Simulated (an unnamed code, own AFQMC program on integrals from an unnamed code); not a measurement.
# BSiH (singlet): AFQMC on the coupled-cluster ladder at distance Si1–B2 = 1.895 Å, 6-31G, part 2 of 3

unnamed code, Gaussian basis, and an in-house AFQMC program on its integrals; all values are calculated; 6-31G, frozen cores.

## Step 11: CCSDT(Q) on RHF

in.yaml

```yaml
crystal:
  periodic: [false, false, false]
  atoms:
    - {symbol: Si, position_ang: [0.000000, 0.000000, 1.658754]}
    - {symbol: B, position_ang: [0.000000, 0.000000, -0.236394]}
    - {symbol: H, position_ang: [0.000000, 0.000000, -1.422360]}
basis:
  gaussian: {orbitals: 6-31G}
magnetization: {spin_polarized: false}
correlation: {method: ccsdt_q, electrons: outside_noble_gas}
```

Launch:

```bash
$ dft run in.yaml --threads 1 --pin off --events-out ev --progress --plain --max-ram 16896MiB --backend cuda --devices 0, --max-vram 18GiB
```

The log of the run, shortened:

```text
Functional definition: HF
  name "HF"
  cite "Fock, Z. Phys. 61, 126 (1930) doi:10.1007/BF01340294"
  parent pbe
[...]
487 factors; integrals over basis functions are off by at most 1.5e-7 eV
[...]
mean field -8544.28774514 eV, -313.9967831076 hartree, gradient 5.2e-6 eV, S^2 0.000000; 5 other end points of the search recorded, 0 dependent functions left out; unrestricted orbitals would lower it
[...]
reference -8544.28774514 eV, -313.9967831076 hartree; 4, 4 occupied and 14, 14 virtual orbitals, 487 factors
second order -2.33943054 eV of doubles, -0.00000000 eV of singles
cycle   1  -2.79023868 eV  change   -4.5e-1 eV  update   8.4e-2
[...]
cycle  26  -3.23364206 eV  change   -1.5e-7 eV  update   8.2e-8
perturbative correction -0.03915587 eV, -0.0014389517 hartree
WARN: these amplitudes may be one of several solutions (largest doubles amplitude 0.61, level shift 0.00 eV)
Total energy: -8547.56054307 eV, -314.1170562132 hartree
```

It took 8 s on 1 × NVIDIA H100 80GB HBM3 with 1 thread of AMD EPYC 7R13 (Zen 3), shared host; peak host memory 1.5 GiB.

From the report: correlation -3.2728 eV; T1 0.015; largest double amplitude 0.61. The report flags that the cluster equations may have other roots.

## Step 12: CCSDTQ on RHF

in.yaml, as its differences from that of step 11:

```diff
@@ -9,2 +9,2 @@
 magnetization: {spin_polarized: false}
-correlation: {method: ccsdt_q, electrons: outside_noble_gas}
+correlation: {method: ccsdtq, electrons: outside_noble_gas}
```

Launched as before.

The log of the run, shortened:

```text
Functional definition: HF
  name "HF"
  cite "Fock, Z. Phys. 61, 126 (1930) doi:10.1007/BF01340294"
  parent pbe
[...]
487 factors; integrals over basis functions are off by at most 1.5e-7 eV
[...]
mean field -8544.28774514 eV, -313.9967831076 hartree, gradient 5.2e-6 eV, S^2 0.000000; 5 other end points of the search recorded, 0 dependent functions left out; unrestricted orbitals would lower it
[...]
reference -8544.28774514 eV, -313.9967831076 hartree; 4, 4 occupied and 14, 14 virtual orbitals, 487 factors
second order -2.33943054 eV of doubles, -0.00000000 eV of singles
cycle   1  -2.79023911 eV  change   -4.5e-1 eV  update   8.4e-2
[...]
cycle  30  -3.28381888 eV  change   -5.2e-7 eV  update   3.2e-7
WARN: these amplitudes may be one of several solutions (largest doubles amplitude 0.95, level shift 0.00 eV)
Total energy: -8547.57156402 eV, -314.1174612257 hartree
```

It took 9.5 s on 1 × NVIDIA H100 80GB HBM3 with 1 thread of AMD EPYC 7R13 (Zen 3), shared host; peak host memory 1.5 GiB.

From the report: correlation -3.2838 eV; T1 0.014; largest double amplitude 0.95. The report flags that the cluster equations may have other roots.

## Step 13: Phaseless AFQMC, CISD trial on RHF

It reads the integrals that the CCSD(T) run on this determinant wrote.

Launch:

```bash
$ afqmc ham --method phaseless --trial cisd --walkers 4000 --populations 20 --least-time 60 --time-step 0.005 --steps-per-block 50 --equilibration-blocks 28 --max-blocks 4000 --target-error 0.00017 --factor-cut 1e-05 --seed 8119 --release-times 0.24,0.51,0.99,1.62,2.4 --release-step 0.03 --release-every 3 --taylor-order 6
```

The log of the run:

```text
orbitals 18  electrons 4 4  factors 106 of 298
reference energy -313.99678287 Eh
CCSD correlation -0.11345098 Eh in 15 cycles, weight of the determinant in the CISD state 0.8746
energy of the start -314.110236 Eh
 block  time / (1/Eh)  mean weight  energy / Eh
     1     0.250  1.0000  -314.109197
     2     0.500  1.0000  -314.109260
     3     0.750  1.0000  -314.109728
     4     1.000  1.0000  -314.110189
     5     1.250  1.0001  -314.110865
     6     1.500  0.9999  -314.111306
     7     1.750  1.0000  -314.111913
     8     2.000  1.0000  -314.112420
     9     2.250  1.0000  -314.113142
    10     2.500  1.0000  -314.113503
    11     2.750  1.0001  -314.113696
    12     3.000  1.0001  -314.113694
    13     3.250  1.0001  -314.113745
    14     3.500  0.9999  -314.113762
    15     3.750  1.0000  -314.113682
    16     4.000  1.0001  -314.113841
    17     4.250  0.9999  -314.113599
    18     4.500  1.0000  -314.113752
    19     4.750  1.0000  -314.113588
    20     5.000  0.9999  -314.113598
    21     5.250  1.0001  -314.113629
    22     5.500  1.0000  -314.113664
    23     5.750  1.0000  -314.113900
    24     6.000  0.9999  -314.113712
    25     6.250  0.9999  -314.114071
    26     6.500  1.0000  -314.114344
    27     6.750  0.9999  -314.114024
    28     7.000  0.9999  -314.113548
    29     7.250  1.0001  -314.113427
    30     7.500  0.9999  -314.113555
    31     7.750  1.0001  -314.114010
    32     8.000  1.0000  -314.113439
    33     8.250  0.9998  -314.113384
    34     8.500  0.9999  -314.113825
    35     8.750  0.9999  -314.113548
    36     9.000  0.9999  -314.113652
    37     9.250  1.0000  -314.114056
    38     9.500  1.0001  -314.114114
    39     9.750  0.9999  -314.114078
    40    10.000  1.0001  -314.114114
    41    10.250  1.0001  -314.113988
    42    10.500  1.0000  -314.114231
    43    10.750  1.0001  -314.114675
    44    11.000  1.0000  -314.114432
    45    11.250  1.0001  -314.114822
    46    11.500  1.0000  -314.114909
    47    11.750  1.0001  -314.114330
    48    12.000  0.9999  -314.114530
    49    12.250  1.0001  -314.114548
    50    12.500  1.0000  -314.114549
    51    12.750  1.0000  -314.114628
    52    13.000  1.0000  -314.114379
    53    13.250  1.0000  -314.114228
    54    13.500  0.9999  -314.114499
    55    13.750  1.0001  -314.114488
    56    14.000  1.0000  -314.114730
    57    14.250  1.0001  -314.114749
    58    14.500  0.9998  -314.114790
    59    14.750  1.0000  -314.114285
    60    15.000  1.0002  -314.114824
    61    15.250  1.0000  -314.114229
    62    15.500  1.0000  -314.114198
    63    15.750  0.9999  -314.114065
    64    16.000  1.0000  -314.113776
    65    16.250  1.0000  -314.113769
    66    16.500  0.9999  -314.113910
    67    16.750  0.9998  -314.114350
    68    17.000  0.9999  -314.114896
    69    17.250  0.9999  -314.115098
    70    17.500  1.0000  -314.114210
    71    17.750  1.0001  -314.114816
    72    18.000  1.0000  -314.114441
    73    18.250  1.0000  -314.113866
    74    18.500  1.0001  -314.114353
    75    18.750  0.9999  -314.114071
    76    19.000  1.0001  -314.114246
    77    19.250  1.0000  -314.113613
    78    19.500  1.0000  -314.114347
error from the spread of 20 populations
released: time / (1/Eh)  energy / Eh  error  mean overlap
  0.24  -314.114349  0.000113  0.9992
  0.51  -314.114429  0.000092  1.0005
  0.99  -314.114580  0.000079  1.0026
  1.62  -314.114712  0.000078  1.0051
  2.40  -314.114844  0.000120  1.0039
energy -314.114241 +/- 0.000101 Eh
```

Energy -8547.4839 ± 0.0027 eV. Caveats: constraint bias not in the error.

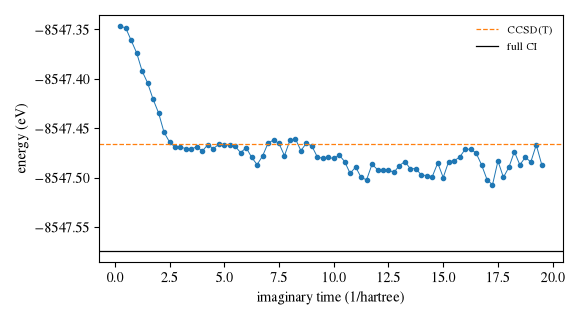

Block energies along the walk.

## Step 14: Phaseless AFQMC, single-determinant trial on RHF

It reads the integrals that the CCSD(T) run on this determinant wrote.

Launch:

```bash
$ afqmc ham --method phaseless --trial hf --walkers 4000 --populations 20 --least-time 40 --time-step 0.005 --steps-per-block 20 --equilibration-blocks 112 --max-blocks 4000 --target-error 0.0008500000000000001 --factor-cut 1e-05 --seed 1021 --taylor-order 6
```

The log of the run:

```text
orbitals 18  electrons 4 4  factors 106 of 298
reference energy -313.99678287 Eh
CCSD correlation -0.11345098 Eh in 15 cycles, weight of the determinant in the CISD state 0.8746
energy of the start -313.996783 Eh
 block  time / (1/Eh)  mean weight  energy / Eh
     1     0.100  1.0003  -314.009707
     2     0.200  1.0004  -314.020663
     3     0.300  1.0006  -314.030258
     4     0.400  1.0005  -314.038431
     5     0.500  1.0004  -314.046612
     6     0.600  1.0005  -314.051917
     7     0.700  1.0003  -314.058479
     8     0.800  1.0004  -314.063804
     9     0.900  1.0002  -314.068310
    10     1.000  1.0003  -314.072170
    13     1.300  1.0001  -314.082162
    17     1.700  1.0001  -314.090293
    21     2.100  1.0002  -314.095051
    25     2.500  1.0001  -314.101638
    29     2.900  0.9999  -314.102797
    33     3.300  1.0002  -314.102966
    37     3.700  1.0001  -314.104060
    41     4.100  1.0000  -314.103617
    45     4.500  0.9999  -314.106028
    49     4.900  1.0002  -314.111743
    53     5.300  0.9999  -314.110259
    57     5.700  1.0000  -314.111344
    61     6.100  0.9999  -314.114038
    65     6.500  1.0000  -314.114655
    69     6.900  0.9998  -314.112880
    73     7.300  0.9999  -314.108596
    77     7.700  0.9999  -314.109433
    81     8.100  0.9998  -314.108018
    85     8.500  0.9999  -314.106695
    89     8.900  1.0003  -314.109783
    93     9.300  1.0000  -314.107076
    97     9.700  0.9999  -314.108338
   101    10.100  1.0000  -314.110445
   105    10.500  1.0001  -314.109175
   109    10.900  0.9999  -314.109659
   113    11.300  1.0000  -314.115195
   117    11.700  1.0001  -314.113673
   121    12.100  0.9998  -314.112973
   125    12.500  1.0000  -314.114594
   129    12.900  1.0000  -314.110748
   133    13.300  1.0001  -314.112436
   137    13.700  1.0000  -314.117045
   141    14.100  1.0002  -314.110601
   145    14.500  0.9999  -314.113035
   149    14.900  0.9999  -314.110525
   153    15.300  1.0000  -314.112086
   157    15.700  1.0000  -314.110540
   161    16.100  1.0001  -314.118633
   165    16.500  0.9999  -314.117359
   169    16.900  1.0000  -314.115955
   173    17.300  0.9999  -314.115462
   177    17.700  1.0002  -314.110819
   181    18.100  1.0000  -314.113880
   185    18.500  0.9999  -314.110904
   189    18.900  1.0001  -314.114640
error from the spread of 20 populations
energy -314.113773 +/- 0.000752 Eh
```

Energy -8547.4712 ± 0.0205 eV. Caveats: constraint bias not in the error.

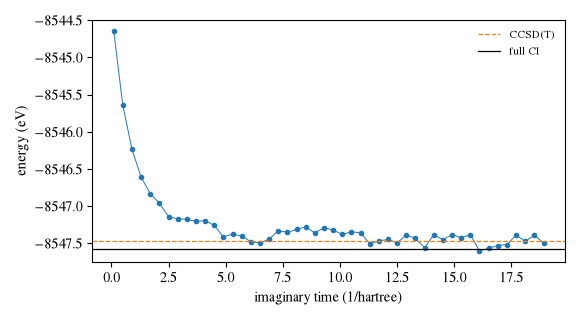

Block energies along the walk.

## Step 15: Free-projection AFQMC, CISD trial on RHF

It reads the integrals that the CCSD(T) run on this determinant wrote.

Launch:

```bash
$ afqmc ham --method free --trial cisd --walkers 4000 --time-step 0.03 --max-blocks 4000 --target-error 0.00034 --factor-cut 1e-05 --seed 6158 --times 0,0.3,0.6,1.2,1.8,2.4,3.6,4.8,6 --taylor-order 8
```

The log of the run:

```text
orbitals 18  electrons 4 4  factors 106 of 298
reference energy -313.99678287 Eh
CCSD correlation -0.11345098 Eh in 15 cycles, weight of the determinant in the CISD state 0.8746
repeat  energy at the last time / Eh  error
    10  -314.114831  0.000135
    20  -314.114798  0.000091
    30  -314.114761  0.000066
time / (1/Eh)  energy / Eh  error  mean overlap
  0.00  -314.110209  0.000032  1.1429
  0.30  -314.111916  0.000031  1.1450
  0.60  -314.112869  0.000037  1.1471
  1.20  -314.113826  0.000030  1.1478
  1.80  -314.114242  0.000034  1.1491
  2.40  -314.114465  0.000041  1.1518
  3.60  -314.114663  0.000045  1.1564
  4.80  -314.114740  0.000056  1.1611
  6.00  -314.114740  0.000067  1.1744
energy -314.114740 +/- 0.000067 Eh
```

Energy -8547.4975 ± 0.0018 eV. Caveats: remainder of the start not in the error.

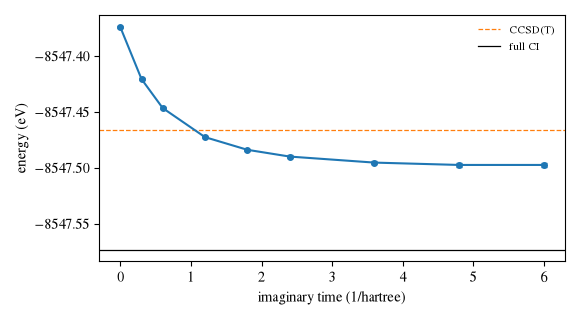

Energy against projection time, with error bars.

## Step 16: UHF

in.yaml, as its differences from that of step 12:

```diff
@@ -8,3 +8,4 @@
   gaussian: {orbitals: 6-31G}
-magnetization: {spin_polarized: false}
-correlation: {method: ccsdtq, electrons: outside_noble_gas}
+magnetization: {spin_polarized: true, initial_magnetization: 0}
+hamiltonian: {xc: hf}
+output: {orbitals: {seedname: orbitals}}
```

Launch:

```bash
$ dft run in.yaml --threads 1 --pin off --events-out ev --progress --plain --max-ram 16896MiB --backend cuda --devices 0, --max-vram 18GiB
```

The log of the run, shortened:

```text
Functional definition: HF
  name "HF"
  cite "Fock, Z. Phys. 61, 126 (1930) doi:10.1007/BF01340294"
  parent pbe
[...]
298 factors; integrals over basis functions are off by at most 2.5e-4 eV
[...]
mean field -8545.01959500 eV, -314.0236780941 hartree, gradient 3.0e-6 eV, S^2 1.000002; 8 other end points of the search recorded, 0 dependent functions left out
reference -8545.01959500 eV, -314.0236780941 hartree; 10, 10 occupied and 14, 14 virtual orbitals, 298 factors
Total energy: -8545.01959500 eV, -314.0236780941 hartree
```

Wall time 5.5 s (1 × NVIDIA H100 80GB HBM3 with 1 thread of AMD EPYC 7R13 (Zen 3), shared host); peak host memory 1.5 GiB.

From the report: ⟨S²⟩ of the determinant 1.000 (pure singlet: 0.00). The determinant is far from a pure spin state, so its energy mixes those of several spin states (harmless only where they are near-degenerate, as at dissociation).

## Step 17: CCSD(T) on UHF

in.yaml, as its differences from that of step 16:

```diff
@@ -9,3 +9,2 @@
 magnetization: {spin_polarized: true, initial_magnetization: 0}
-hamiltonian: {xc: hf}
-output: {orbitals: {seedname: orbitals}}
+correlation: {method: ccsd_t, electrons: outside_noble_gas, hamiltonian_folder: ham}
```

Launched as before.

The log of the run, shortened:

```text
Functional definition: HF
  name "HF"
  cite "Fock, Z. Phys. 61, 126 (1930) doi:10.1007/BF01340294"
  parent pbe
[...]
298 factors; integrals over basis functions are off by at most 2.5e-4 eV
[...]
mean field -8545.01959500 eV, -314.0236780941 hartree, gradient 1.7e-6 eV, S^2 1.000002; 27 other end points of the search recorded, 0 dependent functions left out
determinant -8545.01959500 eV, -314.0236780941 hartree, with singles and doubles -8547.82247708 eV, -314.1266821106 hartree
[...]
reference -8545.01959500 eV, -314.0236780941 hartree; 4, 4 occupied and 14, 14 virtual orbitals, 298 factors
second order -2.11698584 eV of doubles, -0.00000000 eV of singles
cycle   1  -2.83205866 eV  change   -3.5e-6 eV  update   2.7e-6
perturbative correction -0.14862609 eV, -0.0054619081 hartree
WARN: the results are in doubt because among natural orbitals full CI differs from the method by +0.444 eV
Total energy: -8548.00027976 eV, -314.1332162383 hartree
In doubt: among natural orbitals full CI differs from the method by +0.444 eV
```

Wall time 23 s (1 × NVIDIA H100 80GB HBM3 with 1 thread of AMD EPYC 7R13 (Zen 3), shared host); peak host memory 1.5 GiB.

From the report: ⟨S²⟩ of the determinant 1.000 (pure singlet: 0.00); correlation -2.9807 eV; T1 0.016; largest double amplitude 0.28. The determinant is far from a pure spin state, so its energy mixes those of several spin states (harmless only where they are near-degenerate, as at dissociation). Mind the lines of doubt at the end of the log.

This run also writes the integrals to the folder ham.

(Part 2 of 3 ends here.)
